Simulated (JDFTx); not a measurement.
# Geometry relaxation of CoO (part 1 of 2)

CoO (2 atoms in the cell), computed with Kohn-Sham DFT of a periodic cell, LDA, PseudoDojo-SR-PBE-0.5-standard, spin-polarised (JDFTx 1.7.0 (patched build)).

The structure derives from an entry of the Crystallography Open Database.

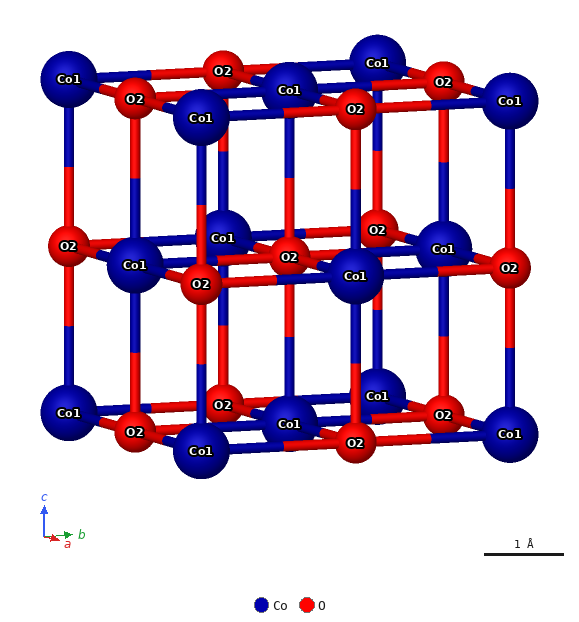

The starting structure (ball-and-stick view of the cell 4 times as large as that of the calculation, set on its symmetry axes, seen slightly off an axis; atoms are numbered from 1 in the order of the input). An atom can appear more than once, as a periodic image.

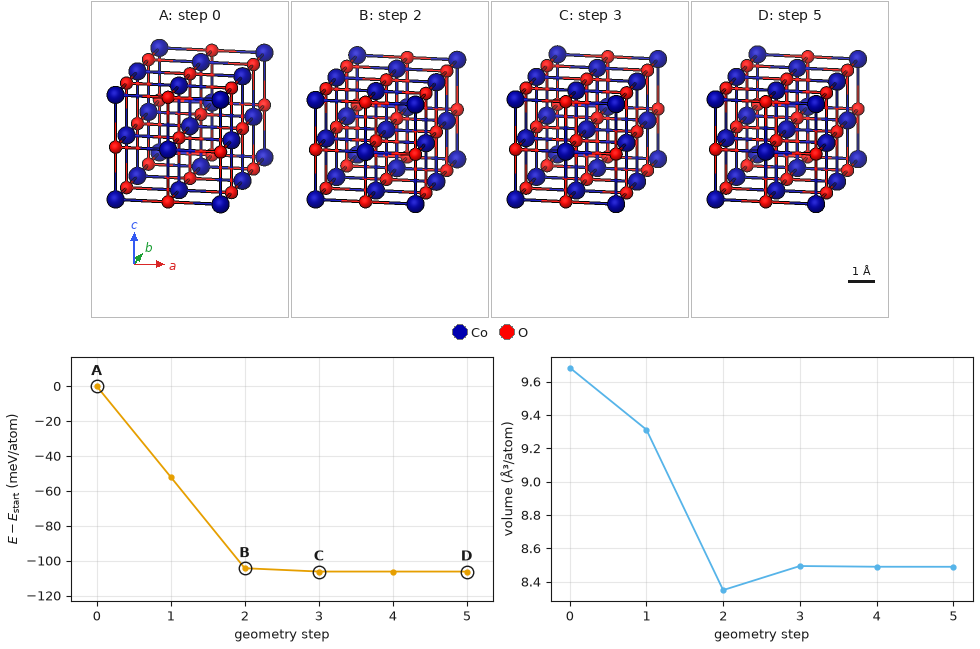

Frames of the relaxation (ball-and-stick view of the cell 4 times as large as that of the calculation, set on its symmetry axes, repeated 1 × 2 × 1, seen slightly off an axis) above the curves, on which the letters mark them (steps are counted from 0).

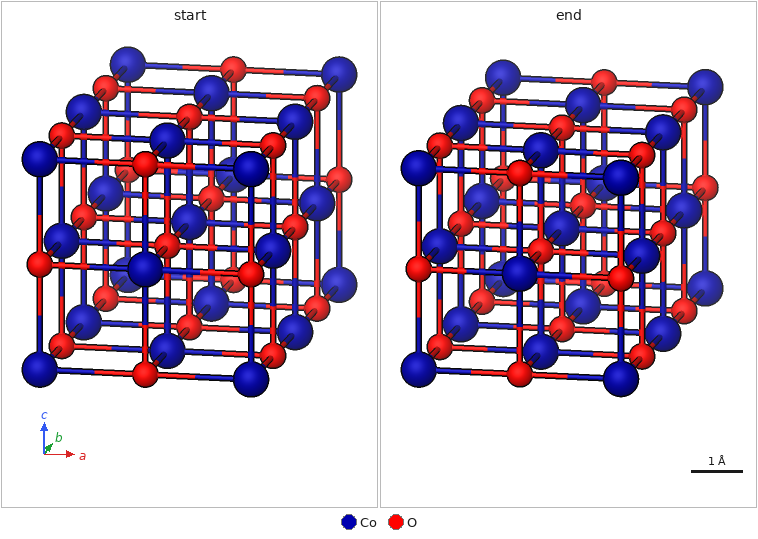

Before (left) and after (right) the relaxation, at one scale (ball-and-stick view of the cell 4 times as large as that of the calculation, set on its symmetry axes, repeated 1 × 2 × 1, seen slightly off an axis). After 5 geometry steps the energy has fallen by 106 meV per atom. All forces vanish by symmetry, so only the cell relaxes. The atoms keep their places relative to the cell (all moves are under 0.005 Å). The drawn cell changes as follows: a = b = c 4.263 → 4.080 Å (−4.3 %); the volume changes by −12.3 %. Among the contacts that change: Co1–O2 2.132 → 2.040 Å. The space group stays Fm-3m (No. 225). (Atoms are counted from 1 in the order of the input.)

The input that produced these results follows, with the program's output.

**Input file**
```
lattice \
    0.0000000000     4.0279512346     4.0279512346 \
    4.0279512346     0.0000000000     4.0279512346 \
    4.0279512346     4.0279512346     0.0000000000
coords-type Cartesian
ion Co     0.0000000000     0.0000000000     0.0000000000 1
ion O      4.0279512346     4.0279512346     4.0279512346 1

ion-species pseudo/Co.upf
ion-species pseudo/O.upf
elec-cutoff 48 384
elec-ex-corr lda-PW
kpoint-folding 4 4 4
elec-smearing Fermi 0.0018374661
elec-n-bands 19
spintype z-spin
initial-magnetic-moments Co 2
elec-initial-magnetization 2 no
electronic-SCF nIterations 100 energyDiffThreshold 1e-09
electronic-minimize nIterations 30 energyDiffThreshold 1e-7
forces-output-coords Cartesian
lattice-minimize nIterations 40 energyDiffThreshold 1e-6

dump-name run.$VAR
dump End Ecomponents EigStats BandEigs Kpoints Forces Stress
```

Run as:
```bash
jdftx -c 1 -i CoO.in -o CoO.out
```

**Output**
```
*************** JDFTx 1.7.0 (patched build) ***************

Input parsed successfully to the following command list (including defaults):
[... the input with its defaults ...]

---------- Setting up symmetries ----------

Found 48 point-group symmetries of the bravais lattice
Found 48 space-group symmetries with basis
Applied RMS atom displacement 0 bohrs to make symmetries exact.

---------- Initializing the Grid ----------
R =
[            0      4.02795      4.02795  ]
[      4.02795            0      4.02795  ]
[      4.02795      4.02795            0  ]
unit cell volume = 130.702
G =
[  -0.779948   0.779948   0.779948  ]
[   0.779948  -0.779948   0.779948  ]
[   0.779948   0.779948  -0.779948  ]
Minimum fftbox size, Smin = [  52  52  52  ]
Chosen fftbox size, S = [  54  54  54  ]

---------- Initializing tighter grid for wavefunction operations ----------
R =
[            0      4.02795      4.02795  ]
[      4.02795            0      4.02795  ]
[      4.02795      4.02795            0  ]
unit cell volume = 130.702
G =
[  -0.779948   0.779948   0.779948  ]
[   0.779948  -0.779948   0.779948  ]
[   0.779948   0.779948  -0.779948  ]
Minimum fftbox size, Smin = [  36  36  36  ]
Chosen fftbox size, S = [  36  36  36  ]

---------- Exchange Correlation functional ----------
Initalized Slater LDA exchange.
Initalized Perdew-Wang LDA correlation.

---------- Setting up pseudopotentials ----------
Width of ionic core gaussian charges (only for fluid interactions / plotting) set to 0

Reading pseudopotential file 'pseudo/Co.upf':
  'Co' pseudopotential, 'PBE' functional
  WARNING: this pseudopotential is for another kind of functional than that of the calculation, 'lda-PW'.
  Generated using ONCVPSP code by D. R. Hamann
  17 valence electrons, 4 orbitals, 6 projectors, 1001 radial grid points, with lMax = 2
    3S    l: 0   occupation:  2.0   eigenvalue: -3.763303
    3P    l: 1   occupation:  6.0   eigenvalue: -2.412101
    3D    l: 2   occupation:  7.0   eigenvalue: -0.301498
    4S    l: 0   occupation:  2.0   eigenvalue: -0.201022
  Core radius for overlap checks: 1.60 bohrs.

Reading pseudopotential file 'pseudo/O.upf':
  'O' pseudopotential, 'PBE' functional
  WARNING: this pseudopotential is for another kind of functional than that of the calculation, 'lda-PW'.
  Generated using ONCVPSP code by D. R. Hamann
  6 valence electrons, 2 orbitals, 5 projectors, 936 radial grid points, with lMax = 2
    2S    l: 0   occupation:  2.0   eigenvalue: -0.880572
    2P    l: 1   occupation:  4.0   eigenvalue: -0.331869
  Core radius for overlap checks: 1.39 bohrs.

Initialized 2 species with 2 total atoms.

Folded 1 k-points by 4x4x4 to 64 k-points.

---------- Setting up k-points, bands, fillings ----------
Reduced to 8 k-points under symmetry.
Computing the number of bands and number of electrons
Calculating initial fillings.
nElectrons:  23.000000   nBands: 19   nStates: 16

----- Setting up reduced wavefunction bases (one per k-point) -----
average nbasis = 2078.422 , ideal nbasis = 2076.053

---------- Setting up ewald sum ----------
Optimum gaussian width for ewald sums = 1.829426 bohr.
Real space sum over 1331 unit cells with max indices [  5  5  5  ]
Reciprocal space sum over 2197 terms with max indices [  6  6  6  ]

---------- Allocating electronic variables ----------
Initializing wave functions:  linear combination of atomic orbitals
Note: number of bands (19) exceeds available atomic orbitals (14)
Co (M=2) pseudo-atom majority spin occupations:   s ( 1 0.5 )  p ( 3 )  d ( 5 )
Co (M=2) pseudo-atom minority spin occupations:   s ( 1 0 )  p ( 3 )  d ( 3.5 )
O pseudo-atom occupations:   s ( 2 )  p ( 4 )
	FillingsUpdate:  mu: +1.144752581  nElectrons: 23.000000  magneticMoment: [ Abs: 0.37406  Tot: +0.37238 ]
LCAOMinimize: Iter:   0  F: -149.4384596443676969  |grad|_K:  5.714e-02  alpha:  1.000e+00
	FillingsUpdate:  mu: +1.106484672  nElectrons: 23.000000  magneticMoment: [ Abs: 0.43986  Tot: +0.43986 ]
LCAOMinimize: Iter:   1  F: -155.3727618911162267  |grad|_K:  4.071e-02  alpha:  3.423e-01  linmin: -1.398e-01  cgtest:  4.933e-01
	FillingsUpdate:  mu: +0.575899170  nElectrons: 23.000000  magneticMoment: [ Abs: 2.37442  Tot: +2.37442 ]
[... 30 lines of inner loops ...]
LCAOMinimize: Iter:  13  F: -158.4479481504604905  |grad|_K:  1.603e-05  alpha:  6.715e-01  linmin: -7.980e-03  cgtest:  4.273e-02
	FillingsUpdate:  mu: +0.533056945  nElectrons: 23.000000  magneticMoment: [ Abs: 2.41924  Tot: +2.41067 ]
LCAOMinimize: Iter:  14  F: -158.4479483942901368  |grad|_K:  7.177e-06  alpha:  3.169e-01  linmin: -5.786e-04  cgtest: -8.366e-02
LCAOMinimize: Converged (|Delta F|<1.000000e-06 for 2 iters).

--------- Lattice Minimization ---------

-------- Electronic minimization -----------
Will mix electronic density at each iteration.
	FillingsUpdate:  mu: +0.533056945  nElectrons: 23.000000  magneticMoment: [ Abs: 2.41924  Tot: +2.41067 ]
	FillingsUpdate:  mu: +0.530473426  nElectrons: 23.000000  magneticMoment: [ Abs: 2.41924  Tot: +2.41067 ]
SCF: Cycle:  0   F: -158.471917077988593   dF: -2.397e-02   |Residual|: 1.150e-01   |deigs|: 8.273e-02
	FillingsUpdate:  mu: +0.502431240  nElectrons: 23.000000  magneticMoment: [ Abs: 2.39345  Tot: +2.38582 ]
SCF: Cycle:  1   F: -158.477252671260004   dF: -5.336e-03   |Residual|: 3.573e-02   |deigs|: 2.546e-02
	FillingsUpdate:  mu: +0.509911363  nElectrons: 23.000000  magneticMoment: [ Abs: 2.38003  Tot: +2.37604 ]
SCF: Cycle:  2   F: -158.478057704597205   dF: -8.050e-04   |Residual|: 3.059e-02   |deigs|: 6.997e-03
	FillingsUpdate:  mu: +0.507205388  nElectrons: 23.000000  magneticMoment: [ Abs: 2.39186  Tot: +2.38735 ]
SCF: Cycle:  3   F: -158.478956159697674   dF: -8.985e-04   |Residual|: 5.952e-03   |deigs|: 2.854e-03
	FillingsUpdate:  mu: +0.507517946  nElectrons: 23.000000  magneticMoment: [ Abs: 2.38706  Tot: +2.38068 ]
SCF: Cycle:  4   F: -158.478962419713952   dF: -6.260e-06   |Residual|: 2.772e-03   |deigs|: 3.890e-04
	FillingsUpdate:  mu: +0.507767901  nElectrons: 23.000000  magneticMoment: [ Abs: 2.38645  Tot: +2.38064 ]
SCF: Cycle:  5   F: -158.478962831332183   dF: -4.116e-07   |Residual|: 7.115e-04   |deigs|: 2.416e-04
	FillingsUpdate:  mu: +0.507754041  nElectrons: 23.000000  magneticMoment: [ Abs: 2.38766  Tot: +2.38197 ]
SCF: Cycle:  6   F: -158.478962914292424   dF: -8.296e-08   |Residual|: 3.059e-04   |deigs|: 1.283e-04
	FillingsUpdate:  mu: +0.507757983  nElectrons: 23.000000  magneticMoment: [ Abs: 2.38771  Tot: +2.38191 ]
SCF: Cycle:  7   F: -158.478962924689228   dF: -1.040e-08   |Residual|: 1.356e-04   |deigs|: 1.257e-04
	FillingsUpdate:  mu: +0.507769400  nElectrons: 23.000000  magneticMoment: [ Abs: 2.38752  Tot: +2.38173 ]
SCF: Cycle:  8   F: -158.478962933529743   dF: -8.841e-09   |Residual|: 4.584e-05   |deigs|: 1.245e-04
	FillingsUpdate:  mu: +0.507776177  nElectrons: 23.000000  magneticMoment: [ Abs: 2.38747  Tot: +2.38168 ]
SCF: Cycle:  9   F: -158.478962934901148   dF: -1.371e-09   |Residual|: 1.355e-05   |deigs|: 1.320e-04
	FillingsUpdate:  mu: +0.507774612  nElectrons: 23.000000  magneticMoment: [ Abs: 2.38749  Tot: +2.38170 ]
SCF: Cycle: 10   F: -158.478962935083814   dF: -1.827e-10   |Residual|: 4.419e-06   |deigs|: 1.267e-04
	FillingsUpdate:  mu: +0.507774644  nElectrons: 23.000000  magneticMoment: [ Abs: 2.38749  Tot: +2.38170 ]
SCF: Cycle: 11   F: -158.478962935116471   dF: -3.266e-11   |Residual|: 2.181e-06   |deigs|: 1.015e-04
SCF: Converged (|Delta E|<1.000000e-09 for 2 iters).

Setting wave functions to eigenvectors of Hamiltonian
# Lattice vectors:
R =
[            0      4.02795      4.02795  ]
[      4.02795            0      4.02795  ]
[      4.02795      4.02795            0  ]
unit cell volume = 130.702

# Strain tensor in Cartesian coordinates:
[            0            0            0  ]
[            0            0            0  ]
[            0            0            0  ]

# Stress tensor in Cartesian coordinates [Eh/a0^3]:
[  0.000854934            0            0  ]
[            0  0.000854934            0  ]
[            0            0  0.000854934  ]

# Ionic positions in cartesian coordinates:
ion Co   0.000000000000000   0.000000000000000   0.000000000000000 1
ion O   4.027951234600000   4.027951234600000   4.027951234600000 1

# Forces in Cartesian coordinates:
force Co  -0.000000000000000  -0.000000000000000  -0.000000000000000 1
force O  -0.000000000000000  -0.000000000000000   0.000000000000000 1

# Energy components:
   Eewald =     -106.2814308603418851
       EH =       45.4039785395243314
     Eloc =     -133.7586214016170914
      Enl =      -21.4520382064652040
      Exc =      -31.6959268931191431
 Exc_core =       10.6282080561915588
       KE =       78.6781860713556682
-------------------------------------
     Etot =     -158.4776446944717634
       TS =        0.0013182406447081
-------------------------------------
        F =     -158.4789629351164706

LatticeMinimize: Iter:   0  F: -158.478962935116471  |grad|_K:  3.814e-02

#--- Lowdin population analysis ---
# oxidation-state Co +1.009
# magnetic-moments Co +2.128
# oxidation-state O -0.884
# magnetic-moments O +0.258

-------- Electronic minimization -----------
Will mix electronic density at each iteration.
	FillingsUpdate:  mu: +0.507774644  nElectrons: 23.000000  magneticMoment: [ Abs: 2.35655  Tot: +2.35084 ]
	FillingsUpdate:  mu: +0.517975712  nElectrons: 23.000000  magneticMoment: [ Abs: 2.38753  Tot: +2.38170 ]
SCF: Cycle:  0   F: -158.480205759705484   dF: +1.181e-04   |Residual|: 1.029e-02   |deigs|: 3.108e-04
	FillingsUpdate:  mu: +0.515966923  nElectrons: 23.000000  magneticMoment: [ Abs: 2.38723  Tot: +2.38117 ]
SCF: Cycle:  1   F: -158.480224708702650   dF: -1.895e-05   |Residual|: 1.055e-02   |deigs|: 1.997e-03
	FillingsUpdate:  mu: +0.517239940  nElectrons: 23.000000  magneticMoment: [ Abs: 2.38476  Tot: +2.37894 ]
SCF: Cycle:  2   F: -158.480359901662581   dF: -1.352e-04   |Residual|: 7.557e-04   |deigs|: 1.187e-03
	FillingsUpdate:  mu: +0.517285192  nElectrons: 23.000000  magneticMoment: [ Abs: 2.38394  Tot: +2.37824 ]
SCF: Cycle:  3   F: -158.480360499704545   dF: -5.980e-07   |Residual|: 1.722e-04   |deigs|: 6.287e-05
	FillingsUpdate:  mu: +0.517283302  nElectrons: 23.000000  magneticMoment: [ Abs: 2.38399  Tot: +2.37828 ]
SCF: Cycle:  4   F: -158.480360561969036   dF: -6.226e-08   |Residual|: 1.092e-04   |deigs|: 9.541e-06
	FillingsUpdate:  mu: +0.517273527  nElectrons: 23.000000  magneticMoment: [ Abs: 2.38399  Tot: +2.37827 ]
SCF: Cycle:  5   F: -158.480360579085925   dF: -1.712e-08   |Residual|: 9.045e-05   |deigs|: 1.165e-05
	FillingsUpdate:  mu: +0.517252078  nElectrons: 23.000000  magneticMoment: [ Abs: 2.38395  Tot: +2.37825 ]
SCF: Cycle:  6   F: -158.480360581917637   dF: -2.832e-09   |Residual|: 6.337e-05   |deigs|: 2.062e-05
	FillingsUpdate:  mu: +0.517259688  nElectrons: 23.000000  magneticMoment: [ Abs: 2.38397  Tot: +2.37826 ]
SCF: Cycle:  7   F: -158.480360585947409   dF: -4.030e-09   |Residual|: 1.231e-05   |deigs|: 8.705e-06
	FillingsUpdate:  mu: +0.517261547  nElectrons: 23.000000  magneticMoment: [ Abs: 2.38397  Tot: +2.37827 ]
SCF: Cycle:  8   F: -158.480360586173816   dF: -2.264e-10   |Residual|: 4.644e-06   |deigs|: 5.514e-06
	FillingsUpdate:  mu: +0.517261851  nElectrons: 23.000000  magneticMoment: [ Abs: 2.38398  Tot: +2.37827 ]
SCF: Cycle:  9   F: -158.480360586225743   dF: -5.193e-11   |Residual|: 5.670e-06   |deigs|: 5.304e-06
SCF: Converged (|Delta E|<1.000000e-09 for 2 iters).

Setting wave functions to eigenvectors of Hamiltonian
LatticeMinimize: 	Wolfe criterion not satisfied: alpha: 1  (E-E0)/|gdotd0|: -0.960952  gdotd/gdotd0: 0.91685 (taking cubic step)

-------- Electronic minimization -----------
Will mix electronic density at each iteration.
	FillingsUpdate:  mu: +0.517261851  nElectrons: 23.000000  magneticMoment: [ Abs: 2.32245  Tot: +2.31689 ]
	FillingsUpdate:  mu: +0.538039680  nElectrons: 23.000000  magneticMoment: [ Abs: 2.38405  Tot: +2.37827 ]
SCF: Cycle:  0   F: -158.482205444789798   dF: +4.337e-04   |Residual|: 2.014e-02   |deigs|: 8.946e-05
	FillingsUpdate:  mu: +0.534112204  nElectrons: 23.000000  magneticMoment: [ Abs: 2.38376  Tot: +2.37753 ]
SCF: Cycle:  1   F: -158.482323259335686   dF: -1.178e-04   |Residual|: 1.951e-02   |deigs|: 3.837e-03
	FillingsUpdate:  mu: +0.536591372  nElectrons: 23.000000  magneticMoment: [ Abs: 2.38192  Tot: +2.37627 ]
SCF: Cycle:  2   F: -158.482784436286863   dF: -4.612e-04   |Residual|: 1.157e-03   |deigs|: 2.273e-03
	FillingsUpdate:  mu: +0.536624057  nElectrons: 23.000000  magneticMoment: [ Abs: 2.38124  Tot: +2.37569 ]
SCF: Cycle:  3   F: -158.482785334749252   dF: -8.985e-07   |Residual|: 3.710e-04   |deigs|: 5.876e-05
	FillingsUpdate:  mu: +0.536618130  nElectrons: 23.000000  magneticMoment: [ Abs: 2.38136  Tot: +2.37576 ]
SCF: Cycle:  4   F: -158.482785465115086   dF: -1.304e-07   |Residual|: 1.646e-04   |deigs|: 8.878e-06
	FillingsUpdate:  mu: +0.536607112  nElectrons: 23.000000  magneticMoment: [ Abs: 2.38132  Tot: +2.37575 ]
SCF: Cycle:  5   F: -158.482785492151919   dF: -2.704e-08   |Residual|: 7.992e-05   |deigs|: 1.073e-05
	FillingsUpdate:  mu: +0.536599552  nElectrons: 23.000000  magneticMoment: [ Abs: 2.38131  Tot: +2.37574 ]
SCF: Cycle:  6   F: -158.482785501702978   dF: -9.551e-09   |Residual|: 1.370e-05   |deigs|: 8.122e-06
	FillingsUpdate:  mu: +0.536601211  nElectrons: 23.000000  magneticMoment: [ Abs: 2.38132  Tot: +2.37574 ]
SCF: Cycle:  7   F: -158.482785504211648   dF: -2.509e-09   |Residual|: 1.913e-05   |deigs|: 2.985e-06
	FillingsUpdate:  mu: +0.536600319  nElectrons: 23.000000  magneticMoment: [ Abs: 2.38132  Tot: +2.37574 ]
SCF: Cycle:  8   F: -158.482785505250632   dF: -1.039e-09   |Residual|: 1.982e-05   |deigs|: 3.104e-06
	FillingsUpdate:  mu: +0.536602445  nElectrons: 23.000000  magneticMoment: [ Abs: 2.38132  Tot: +2.37574 ]
SCF: Cycle:  9   F: -158.482785504970963   dF: +2.797e-10   |Residual|: 3.649e-05   |deigs|: 3.418e-06
	FillingsUpdate:  mu: +0.536596564  nElectrons: 23.000000  magneticMoment: [ Abs: 2.38132  Tot: +2.37574 ]
SCF: Cycle: 10   F: -158.482785505852434   dF: -8.815e-10   |Residual|: 2.931e-06   |deigs|: 6.180e-06
	FillingsUpdate:  mu: +0.536597314  nElectrons: 23.000000  magneticMoment: [ Abs: 2.38132  Tot: +2.37574 ]
SCF: Cycle: 11   F: -158.482785505869202   dF: -1.677e-11   |Residual|: 4.361e-06   |deigs|: 3.356e-06
SCF: Converged (|Delta E|<1.000000e-09 for 2 iters).

Setting wave functions to eigenvectors of Hamiltonian
# Lattice vectors:
R =
[            0      3.97567      3.97567  ]
[      3.97567            0      3.97567  ]
[      3.97567      3.97567            0  ]
unit cell volume = 125.679

# Strain tensor in Cartesian coordinates:
[   -0.0129785            0            0  ]
[            0   -0.0129785            0  ]
[            0            0   -0.0129785  ]

# Stress tensor in Cartesian coordinates [Eh/a0^3]:
[  0.000658081            0            0  ]
[            0  0.000658081            0  ]
[            0            0  0.000658081  ]

# Ionic positions in cartesian coordinates:
ion Co   0.000000000000000   0.000000000000000  -0.000000000000000 1
ion O   3.975674579258434   3.975674579258434   3.975674579258434 1

# Forces in Cartesian coordinates:
force Co   0.000000000000000  -0.000000000000000   0.000000000000000 1
force O  -0.000000000000000   0.000000000000000  -0.000000000000000 1

# Energy components:
   Eewald =     -107.6789390365089645
       EH =       44.6035904589574841
     Eloc =     -131.5994559192022280
      Enl =      -21.4626685366761905
      Exc =      -31.7236637739207268
 Exc_core =       10.6282078651449972
       KE =       78.7513611125756086
```
